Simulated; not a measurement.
# Atoms in MnNbP

MnNbP (space group Pnma, No. 62), a = 6.090 Å, b = 3.568 Å and c = 7.040 Å. The picture shows the structure after relaxing cell and atoms with PBEsol.

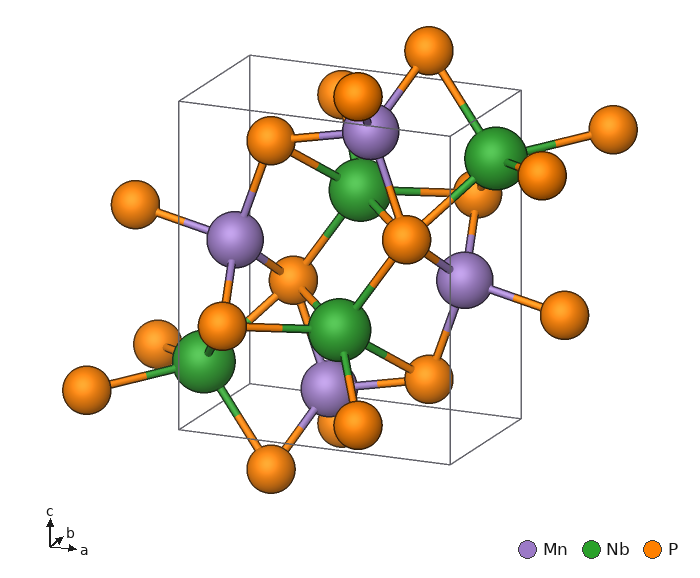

Thin lines mark the conventional cell. Atoms beyond the cell are drawn where they complete the neighbours of those inside.

Around each Mn lie four P, at the corners of a distorted tetrahedron, 2.26–2.36 Å away. Around each Nb lie five P, at the corners of a square pyramid, 2.57–2.60 Å away. The MnP₄ tetrahedra share edges and corners with one another. The NbP₅ square pyramids share edges and corners with one another. Each P is bound to four Mn and five Nb. Taken together, the bonds run through the whole crystal in three dimensions.

With 4 formula units in a cell of 153.0 Å³ the density is 7.76 g/cm³.

Cost of the run (cell relaxation, PBEsol, spin-polarised, MnNbP, 12 atoms, k-mesh 6×8×4, cutoff 420 eV): 3.4 min of wall time on 8 threads of Arm Neoverse V2, shared host.
